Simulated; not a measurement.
**Single-point calculation of KHCO$_{2}$**

System: KHCO$_{2}$ (10 atoms in the cell).
Method: DFT r2SCAN, scalar-relativistic, plane waves, PAW, no spin polarisation.

The structure derives from a Materials Project entry. Figures and captions count atoms from 1; the log counts them from 0 in places.

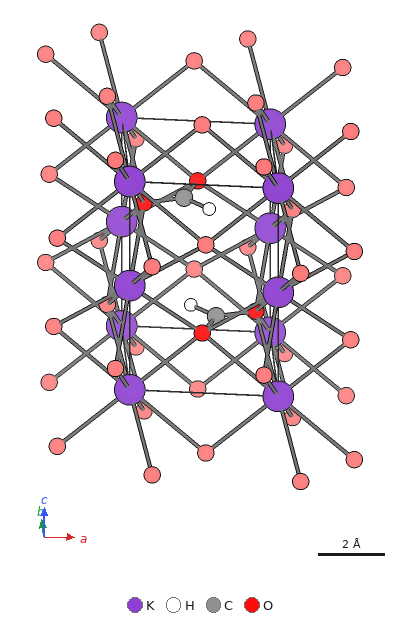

The input geometry (ball-and-stick view of the cell of the calculation, seen at an oblique angle; neighbours outside the cell are drawn fainter). An atom can appear more than once, as a periodic image.

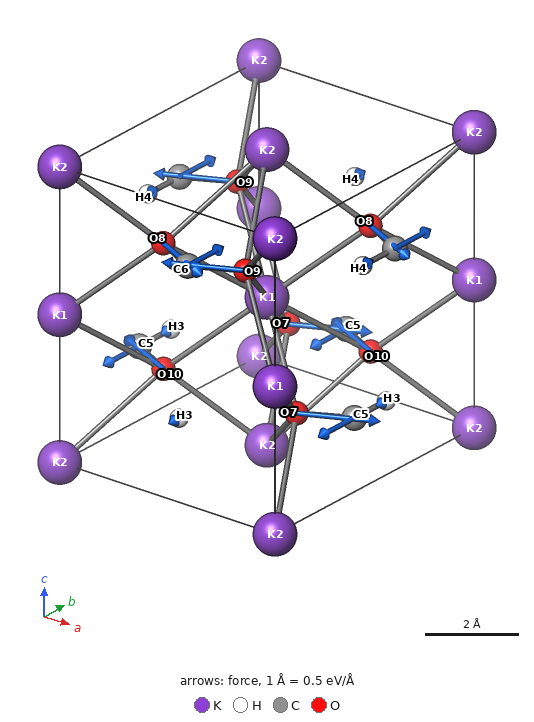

Forces on the atoms as blue arrows (ball-and-stick view of the cell 2 times as large as that of the calculation, set on its symmetry axes, seen at an oblique angle; atoms are numbered from 1 in the order of the input). The largest act on all 4 O atoms (0.94 eV/Å); C5, C6 (0.64 eV/Å). The geometry is not a stationary point of this energy.

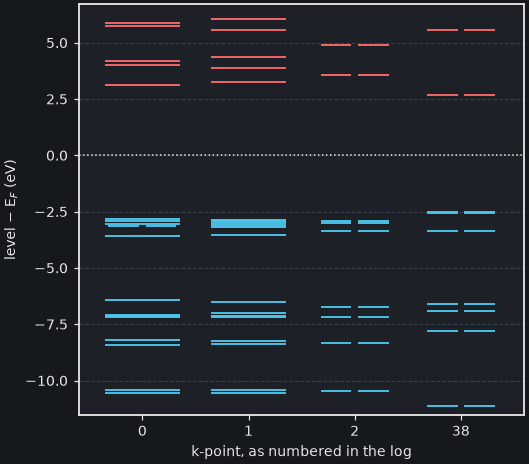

Kohn–Sham levels near the Fermi level (dotted) at the few k-points that the log prints; levels within 0.02 eV of each other stand side by side. Among these points the highest filled and lowest empty levels are 5.21 eV apart; the gap on the full mesh, 4.77 eV, has an edge at a point that isn't printed.

The input that produced these results follows, with the program's output.

Input
```yaml
crystal:
  lattice:
    - [2.965597, -3.475583, 0.0]
    - [2.965597, 3.475583, 0.0]
    - [0.0, 0.0, 7.05183]
  atoms:
    - { symbol: K, position: [0.0, 0.0, 0.5] }
    - { symbol: K, position: [0.0, 0.0, 0.0] }
    - { symbol: H, position: [0.441602, 0.558398, 0.25] }
    - { symbol: H, position: [0.558398, 0.441602, 0.75] }
    - { symbol: C, position: [0.601836, 0.398164, 0.25] }
    - { symbol: C, position: [0.398164, 0.601836, 0.75] }
    - { symbol: O, position: [0.49474, 0.123376, 0.25] }
    - { symbol: O, position: [0.123376, 0.49474, 0.75] }
    - { symbol: O, position: [0.50526, 0.876624, 0.75] }
    - { symbol: O, position: [0.876624, 0.50526, 0.25] }
basis:
  ecutwfc: 500
  fft_grid_basis: typed
kpoints:
  mp_grid: { grid: [6, 6, 4] }
hamiltonian:
  xc: r2scan
  pseudopotentials: { kind: paw }
scf:
  occupations: { method: gaussian, width: 0.05 }
  n_extra_bands: 10
output:
  forces: true
  stress: false
  eigenvalues: true
  bader: false
  write_density: false
  volumetric_format: npy
  band_densities:
    - { e_range: [-2.98, -2.37] }
    - { e_range: [2.37, 2.98] }
    - { e_range: [-3.61, -2.35] }
    - { e_range: [-7.23, -6.39] }
    - { e_range: [-8.45, -7.66] }
    - { e_range: [-11.27, -10.37] }
  dos:
    e_range: [-30, 8]
    de: 0.02
    method: { smearing: { sigma: 0.03, scheme: gaussian } }
    projected: { site_lists: { C: [C], H: [H], K: [K], O: [O] } }
checkpoint:
  read: start.run
  write: ck
  compress: false
  write_wavefunctions: false
  write_every: 100000
```

Command:
```bash
dft run input.yaml --threads 2 --pin off --max-ram 4096MiB --backend cpu --events-out ev --progress --plain --runs-dir out
```

The program's output
```
scf.n_extra_bands = 10 over 26 filled bands (N_el = 52.0): the run solves 36 bands
Engine: dft, aarch64-unknown-linux-gnu
Pseudopotentials: kind: paw
Pseudopotential: K, paw, valence charge 9, recommended cutoff 500 eV (meta_gga), K.paw
Pseudopotential: H, paw, valence charge 1, recommended cutoff 500 eV (meta_gga), H.paw
Pseudopotential: C, paw, valence charge 4, recommended cutoff 500 eV (meta_gga), C.paw
Pseudopotential: O, paw, valence charge 6, recommended cutoff 500 eV (meta_gga), O.paw
Functional definition: r2SCAN
  parameter k0 = 0.174
  parameter k1 = 0.065
  parameter a1 = 4.9479
  exchange = r2scan_x(k0 = k0, k1 = k1, a1 = a1)
  correlation = r2scan_c
Crystal: 10 atoms, lattice volume = 145.369 Å³
Basis set: ecut = 500 eV, 3683 PW (Γ), exchange–correlation on 144×144×216 points (64 copies of the dense FFT grid, shifted against one another)
Bands: 36, of which v1, the nominal top of the filled ones, is band 26 counted from 1 (25 counted from 0)
Symmetry: 8 space group operations
Space group: Cmcm (ITA 63), of the structure as read, at distance tolerance 5.3e-5 Å
k-points: 39 of 144
Non-local potential: K, projectors of the file, l = 0: 3, l = 1: 2, l = 2: 2
Non-local potential: H, projectors of the file, l = 0: 2, l = 1: 1
Non-local potential: C, projectors of the file, l = 0: 2, l = 1: 2, l = 2: 1
Non-local potential: O, projectors of the file, l = 0: 2, l = 1: 2, l = 2: 1
PAW form: soft (Blöchl's): semilocal exchange-correlation on the pseudo side does not see the compensation charge
PAW frozen core: K, regenerated for the run's functional (the file was generated under x = pbe(κ = 0.804, μ = 0.2195149727645171), c = pbe(β = 0.06672455060314922))
PAW frozen core: C, regenerated for the run's functional (the file was generated under x = pbe(κ = 0.804, μ = 0.2195149727645171), c = pbe(β = 0.06672455060314922))
PAW frozen core: O, regenerated for the run's functional (the file was generated under x = pbe(κ = 0.804, μ = 0.2195149727645171), c = pbe(β = 0.06672455060314922))
PAW one-centre angular grid: K, 302 points (default); XC on 160 Gauss nodes
PAW one-centre angular grid: H, 302 points (default); XC on 160 Gauss nodes
PAW one-centre angular grid: C, 302 points (default); XC on 239 of its mesh's 2573 points in the sphere
PAW one-centre angular grid: O, 302 points (default); XC on 160 Gauss nodes
Initial density: read from a saved state, or passed on in memory by an earlier SCF of this step, an earlier step, the calling program or the single point that the run made first
Stability of the state it starts from, as read at its close in the unpolarized treatment: not read negative (Ritz values of 1 − χ₀K, real part plus size of imaginary part, from 1.0 to 1.2, by its mixing steps under the symmetry group of the SCF that read it)
Initial wavefunctions: pseudopotential atomic-orbital guess
Functional: x = r2scan, c = r2scan; τ floored in thin density (d = 2e-4 eV/Å³)
iter 1 solved again at ethr=1.26e-7 eV; its pass at ethr=3.10e-3 eV (dr2=6.57e-5 eV) is discarded
SCF iter   1: F=—  HF=-5897.835716 eV  |F-HF|=—  |Δ(HF+E_count)|=         —  Δρ=2.51e-6  dr2=9.54e-9  dr2_τ=1.42e-9  ethr=1.26e-7  ⟨swp⟩=3.7  Hψ=10802  notcnv=0
eigensolver tolerance schedule: the retry pair's looser diagonalisation over-reported the residual by 6882.84 of it (diagonalisation noise at 0.39 of the residual, at the tolerance the schedule requests for it); recorded, not acted on — ethr = c·dr2/N_el stays at c = 1.0e-1
preconditioner: auto → Resta (q_TF=auto, 2.299 Å⁻¹)  ε∞=2.6  [insulator: Δε(μ)=4.770 eV  Ē_g=16.778 eV  σ=0.050 eV  W_gap=1.00  n_scr=36 (ndim 8)  ℏωp=21.3 eV  f_vac=0.133  D(μ)=0.00/eV (n_scr^D=0)  ε∞_Penn≈2.6]
SCF iter   2: F=-5897.835716 eV  HF=-5897.835716 eV  |F-HF|=1.91e-9  |Δ(HF+E_count)|=   7.59e-8  Δρ=1.51e-6  dr2=3.62e-9  dr2_τ=2.49e-10  ethr=1.84e-11  ⟨swp⟩=9.0  Hψ=7033  notcnv=0
SCF 1 converged in 2 iterations: F = -5897.835716 eV  dr2 = 3.62e-9
  greatest PAW one-centre occupation: 0.989 electrons in one spin orbital (limit 2), on the K atom at site 1 (counted from 0), in its partial waves of l = 0
SCF converged after 2 iterations
Free energy (F): -5897.835716 eV
Harris-Foulkes:  -5897.835716 eV  (|F-HF|=1.91e-9)
Internal energy: -5897.835716 eV  (E = F + TS)
E sigma→0 (E₀):  -5897.835716 eV
Fermi energy:    3.552592 eV
--- Per-component energies (eV) ---
  E_band       = -453.241381
  E_kinetic    = 1417.166601
  E_local      = -3448.756075  (includes V_loc(G=0)·N_el)
  E_nonlocal   = 272.243919
  E_hartree    = 1204.420453
  E_xc         = -670.849636
  E_vxc        = -950.709383  (∫ρ·V_xc dr)
  E_paw        = -2418.456858  (= ΣΔE_a)
  E_vpaw       = -212.965003  (= ΣTr[D̂ρ^β])
  E_aug_tail   = 0.003160  (compensation charges beyond the density's cutoff)
  E_vtau       = 60.934869  (kinetic-family band-sum trace: ∫τ·v_τ [+ j·A + Jᵃ·Aᵃ] dr)
  E_ewald      = -2253.037598
  E_core_change = -0.569681  (= ΣΔE_core)
  E_smearing   = -0.000000  (= −TS)
  E_closure    = 0.000000  (closes the sum)
  Σ components = -5897.835716   (vs F -5897.835716, Δ=0.00e0)
--- Forces (eV/Å), atoms counted from 1 ---
  atom   1  K     -0.00000000     0.00000000     0.00000000
  atom   2  K     -0.00000000     0.00000000     0.00000000
  atom   3  H      0.00000000    -0.19228403     0.00000000
  atom   4  H      0.00000000     0.19228403     0.00000000
  atom   5  C      0.00000000    -0.64069504     0.00000000
  atom   6  C      0.00000000     0.64069504     0.00000000
  atom   7  O      0.85269775     0.39732501     0.00000000
  atom   8  O      0.85269775    -0.39732501     0.00000000
  atom   9  O     -0.85269775    -0.39732501     0.00000000
  atom  10  O     -0.85269775     0.39732501     0.00000000
  max |Σ_I F_I| component: 1.11e-16 eV/Å
--- Band table (eV; the first three rows and the last of 39) ---
  k-point 0: bands = ["-27.6167", "-27.5663", "-20.1890", "-20.1799", "-17.8436", "-17.8301", "-10.5671", "-10.3613", "-10.3356", "-10.2745", "-10.2743", "-10.1173", "-7.0087", "-6.8497", "-4.8682", "-4.6555", "-3.6432", "-3.5666", "-3.5293", "-2.8632", "-0.0298", "0.4190", "0.4256", "0.5145", "0.6577", "0.7143", "6.6883", "7.5840", "7.7355", "9.3131", "9.4494", "10.7777", "10.8143", "10.9697", "11.7059", "12.0687"]
  k-point 1: bands = ["-27.6094", "-27.5738", "-20.1876", "-20.1812", "-17.8416", "-17.8321", "-10.5047", "-10.3488", "-10.3267", "-10.2876", "-10.2834", "-10.1868", "-6.9851", "-6.8729", "-4.8426", "-4.6953", "-3.6332", "-3.5792", "-3.4271", "-2.9603", "0.0359", "0.3527", "0.4692", "0.5447", "0.6317", "0.6856", "6.8090", "7.4384", "7.9339", "9.1135", "9.6282", "10.8781", "10.8848", "10.9291", "11.5570", "12.0075"]
  k-point 2: bands = ["-27.5916", "-27.5916", "-20.1843", "-20.1843", "-17.8368", "-17.8368", "-10.3496", "-10.3496", "-10.3182", "-10.3182", "-10.3052", "-10.3052", "-6.9287", "-6.9287", "-4.7754", "-4.7754", "-3.6075", "-3.6075", "-3.1916", "-3.1916", "0.1942", "0.1942", "0.5591", "0.5591", "0.6157", "0.6157", "7.1132", "7.1132", "8.4595", "8.4595", "10.4052", "10.4052", "11.2068", "11.2068", "11.2262", "11.2262"]
  k-point 38: bands = ["-27.5852", "-27.5852", "-20.1413", "-20.1413", "-17.8913", "-17.8913", "-10.3840", "-10.3840", "-10.3626", "-10.3626", "-10.3215", "-10.3215", "-7.5934", "-7.5934", "-4.2340", "-4.2340", "-3.3791", "-3.3791", "-3.0589", "-3.0589", "0.1736", "0.1736", "0.9799", "0.9799", "1.0428", "1.0428", "6.2527", "6.2527", "9.1258", "9.1258", "10.3591", "10.3591", "10.7275", "10.7275", "11.3910", "11.3910"]
--- Band densities, each state counted as filled ---
  window                                       electrons  max residual (eV)  cut levels
  e_range: [-2.98, -2.37]                       6.555556             2.3e-6           0
  e_range: [2.37, 2.98]                         1.291667             3.8e-4           0
  e_range: [-3.61, -2.35]                      12.000000             2.3e-6           0
  e_range: [-7.23, -6.39]                       8.000000             1.2e-6           0
  e_range: [-8.45, -7.66]                       4.000000             2.3e-6           0
  e_range: [-11.27, -10.37]                     4.000000             2.3e-6           0
```

Summary

| quantity | value |
| --- | --- |
| outcome | converged |
| space group (tolerance 0.01 Å) | Cmcm (63) |
| electrons treated | 52 |
| free energy | −5897.8357 eV |
| Fermi energy | 3.553 eV |
| gap on the k-point mesh | 4.77 eV |
| largest force (length of the vector) | 0.941 eV/Å |
| hardware | 2 threads of Arm Neoverse N1, 98 GiB of memory available, shared host |
| wall time | 23 s (CPU time 41 s) |
| peak memory | 0.76 GiB |
